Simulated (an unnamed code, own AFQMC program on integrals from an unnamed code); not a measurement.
# CH₂Si (triplet): AFQMC on the coupled-cluster ladder at distance Si1–C2 = 3.337 Å, cc-pVDZ, part 2 of 2

unnamed code, Gaussian basis, and an in-house AFQMC program on its integrals; all values are calculated; cc-pVDZ, frozen cores. The steps go on from the part before.

## 12. CCSDT(Q) on ROHF

The input, in.yaml:

```yaml
crystal:
  periodic: [false, false, false]
  atoms:
    - {symbol: Si, position_ang: [0.000000, 0.000000, 0.910094]}
    - {symbol: C, position_ang: [0.000000, 0.000000, -2.426906]}
    - {symbol: H, position_ang: [0.000000, 1.212489, 1.780070]}
    - {symbol: H, position_ang: [0.000000, -1.212489, 1.780070]}
basis:
  gaussian: {orbitals: cc-pVDZ}
magnetization: {spin_polarized: false, initial_magnetization: 2}
correlation: {method: ccsdt_q, electrons: outside_noble_gas}
```

Command:

```bash
$ dft run in.yaml --threads 1 --pin off --events-out ev --progress --plain --max-ram 1382MiB
```

Output, cut to the lines that bear on the results:

```text
Functional definition: HF
  name "HF"
  cite "Fock, Z. Phys. 61, 126 (1930) doi:10.1007/BF01340294"
  parent pbe
[...]
769 factors; integrals over basis functions are off by at most 1.5e-7 eV
[...]
mean field -8917.12920955 eV, -327.6984542036 hartree, gradient 4.4e-6 eV, S^2 2.000000; 16 other end points of the search recorded, 0 dependent functions left out
[...]
determinant -8917.12920955 eV, -327.6984542036 hartree, with singles and doubles -8922.42666657 eV, -327.8931321585 hartree
determinant -8916.77584092 eV, -327.6854681462 hartree, with singles and doubles -8922.12233493 eV, -327.8819481769 hartree
determinant -8916.76819126 eV, -327.6851870264 hartree, with singles and doubles -8922.11662440 eV, -327.8817383189 hartree
determinant -8914.55932363 eV, -327.6040126382 hartree, with singles and doubles -8919.94910808 eV, -327.8020835635 hartree
[...]
determinant -8916.76819126 eV, -327.6851870264 hartree, with singles and doubles -8922.11624092 eV, -327.8817242262 hartree
determinant -8917.08057750 eV, -327.6966670088 hartree, with singles and doubles -8922.42344534 eV, -327.8930137804 hartree
determinant -8917.08057750 eV, -327.6966670088 hartree, with singles and doubles -8922.42631117 eV, -327.8931190976 hartree
unrestricted determinant -8917.41313602 eV, -327.7088883089 hartree, S^2 2.5166
6 core orbitals not correlated: weight in the atoms' cores, before any rotation towards them, 1.000 or more for the frozen orbitals, at most 0.000 for the correlated occupied ones
reference -8917.12920955 eV, -327.6984542036 hartree; 6, 4 occupied and 30, 32 virtual orbitals, 769 factors
second order -3.89088712 eV of doubles, -0.07833850 eV of singles
cycle   1  -4.87883743 eV  change   -9.1e-1 eV  update   8.2e-2
[...]
cycle  43  -5.43192186 eV  change   -1.9e-7 eV  update   6.0e-7
perturbative correction -0.00537066 eV, -0.0001973682 hartree
Total energy: -8922.56650206 eV, -327.8982710180 hartree
```

Wall time 32 s (1 thread of Intel Xeon Platinum 8259CL at 2.50GHz (Skylake/Cascade Lake), shared host); peak memory 0.27 GiB.

From the report: correlation -5.4373 eV; T1 0.020; largest double amplitude 0.12.

## 13. Phaseless AFQMC, CISD trial on ROHF

It reads the integrals that the CCSD(T) run on this determinant wrote.

Command:

```bash
$ afqmc ham --method phaseless --trial cisd --walkers 60 --populations 1 --least-time 40 --time-step 0.005 --steps-per-block 50 --equilibration-blocks 40 --max-blocks 300 --target-error 0.00076 --factor-cut 1e-05 --start spin_pure --seed 5371 --release-times 0.24,0.51,0.99,1.62,2.4 --release-step 0.03 --release-every 4 --taylor-order 6
```

Output:

```text
orbitals 36  electrons 6 4  factors 248 of 404
reference energy -327.69845232 Eh
CCSD correlation -0.19467154 Eh in 16 cycles, weight of the determinant in the CISD state 0.8702
energy of the start -327.893123 Eh
 block  time / (1/Eh)  mean weight  energy / Eh
     1     0.250  1.0016  -327.890149
     2     0.500  1.0004  -327.890114
     3     0.750  0.9991  -327.890803
     4     1.000  1.0007  -327.893024
     5     1.250  0.9977  -327.891802
     6     1.500  0.9979  -327.892956
     7     1.750  1.0004  -327.891904
     8     2.000  0.9982  -327.895468
     9     2.250  1.0003  -327.894173
    10     2.500  1.0002  -327.895186
    11     2.750  0.9982  -327.896695
    16     4.000  1.0010  -327.897493
    21     5.250  0.9998  -327.895325
    26     6.500  0.9999  -327.898710
    31     7.750  1.0003  -327.903341
    36     9.000  0.9992  -327.901371
    41    10.250  0.9990  -327.895573
    46    11.500  1.0012  -327.896153
    51    12.750  1.0009  -327.897882
    56    14.000  1.0017  -327.894956
    61    15.250  0.9993  -327.897078
    66    16.500  0.9998  -327.895240
    71    17.750  0.9989  -327.902366
    76    19.000  1.0000  -327.901046
    81    20.250  0.9992  -327.894507
    86    21.500  0.9985  -327.896210
    91    22.750  1.0000  -327.898073
    96    24.000  1.0007  -327.894839
   101    25.250  0.9998  -327.895026
   106    26.500  1.0011  -327.895746
   111    27.750  1.0027  -327.894795
   116    29.000  0.9998  -327.896494
   121    30.250  0.9982  -327.898331
   126    31.500  0.9996  -327.896362
   131    32.750  0.9991  -327.897063
   136    34.000  0.9988  -327.895398
   141    35.250  1.0007  -327.895921
   146    36.500  1.0014  -327.895689
   151    37.750  1.0007  -327.895002
   156    39.000  0.9984  -327.901647
   161    40.250  1.0026  -327.896049
   166    41.500  0.9989  -327.896235
   171    42.750  1.0027  -327.897080
   176    44.000  1.0021  -327.897196
   181    45.250  0.9995  -327.896603
   186    46.500  1.0001  -327.899586
   191    47.750  0.9990  -327.902592
   196    49.000  0.9996  -327.902373
blocks merged  error / Eh  count
     1  0.000211  160
     2  0.000261  80
     4  0.000279  40
     8  0.000348  20
    16  0.000371  10
released: time / (1/Eh)  energy / Eh  error  mean overlap
  0.24  -327.897178  0.000396  1.0149
  0.51  -327.898023  0.000371  1.0215
  0.99  -327.898259  0.000442  1.0073
  1.62  -327.897910  0.000428  1.0327
  2.40  -327.898523  0.000639  1.0240
energy -327.897265 +/- 0.000348 Eh
```

Hardware: 1 thread of Intel Xeon Platinum 8259CL at 2.50GHz (Skylake/Cascade Lake), shared host.

Energy -8922.5391 ± 0.0095 eV. Caveats: constraint bias not in the error.

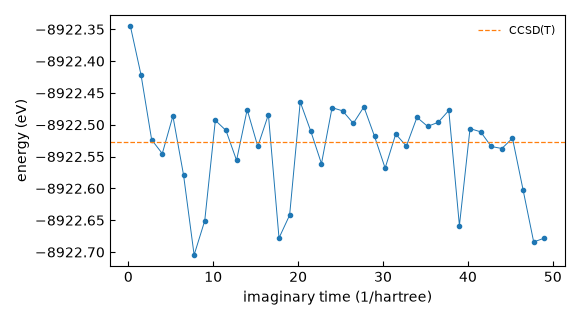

Block energies along the walk.

## 14. AFQMC on the ladder

On the UHF determinant, counted from CCSDT(Q) (a yardstick, not exact):

```tsv
level	energy (eV)	from CCSDT(Q) (kcal/mol)	statistical error (kcal/mol)
HF	-8917.4131	+118.81	
MP2	-8920.9974	+36.16	
CCSD	-8922.4127	+3.52	
CCSD(T)	-8922.5134	+1.20	
CCSDT(Q)	-8922.5654	0.00	
Phaseless AFQMC, CISD trial, step 0.005, 60 walkers	-8922.5175	+1.10	0.38
```

On the ROHF determinant, counted from CCSDT(Q) (a yardstick, not exact):

```tsv
level	energy (eV)	from CCSDT(Q) (kcal/mol)	statistical error (kcal/mol)
HF	-8917.1292	+125.39	
MP2	-8921.0983	+33.86	
CCSD	-8922.4264	+3.23	
CCSD(T)	-8922.5274	+0.90	
CCSDT(Q)	-8922.5665	0.00	
Phaseless AFQMC, CISD trial, step 0.005, 60 walkers	-8922.5391	+0.63	0.22
```

The functionals' totals stand on their own zeros and serve differences with other points: PBE -8932.109 eV; r2SCAN -8936.353 eV; PBE0 -8933.025 eV; B3LYP -8938.575 eV; wB97M-V -8936.744 eV; B2PLYP -8933.295 eV.

## 15. Outcome

This closing draws on all 2 parts.

| quantity | value |
| --- | --- |
| CCSD(T) on UHF from CCSDT(Q) | +1.20 kcal/mol |
| Phaseless AFQMC, CISD trial on UHF from CCSDT(Q) | +1.10 ± 0.38 kcal/mol |
| CCSD(T) on ROHF from CCSDT(Q) | +0.90 kcal/mol |
| Phaseless AFQMC, CISD trial on ROHF from CCSDT(Q) | +0.63 ± 0.22 kcal/mol |

What this shows: On UHF the phaseless walk with the CISD trial lies +1.10 kcal/mol from CCSDT(Q), within three error bars. On ROHF the phaseless walk with the CISD trial lies +0.63 kcal/mol from CCSDT(Q), within three error bars. Error bars are statistical and leave out the constraint, the time step and what remains of the start.
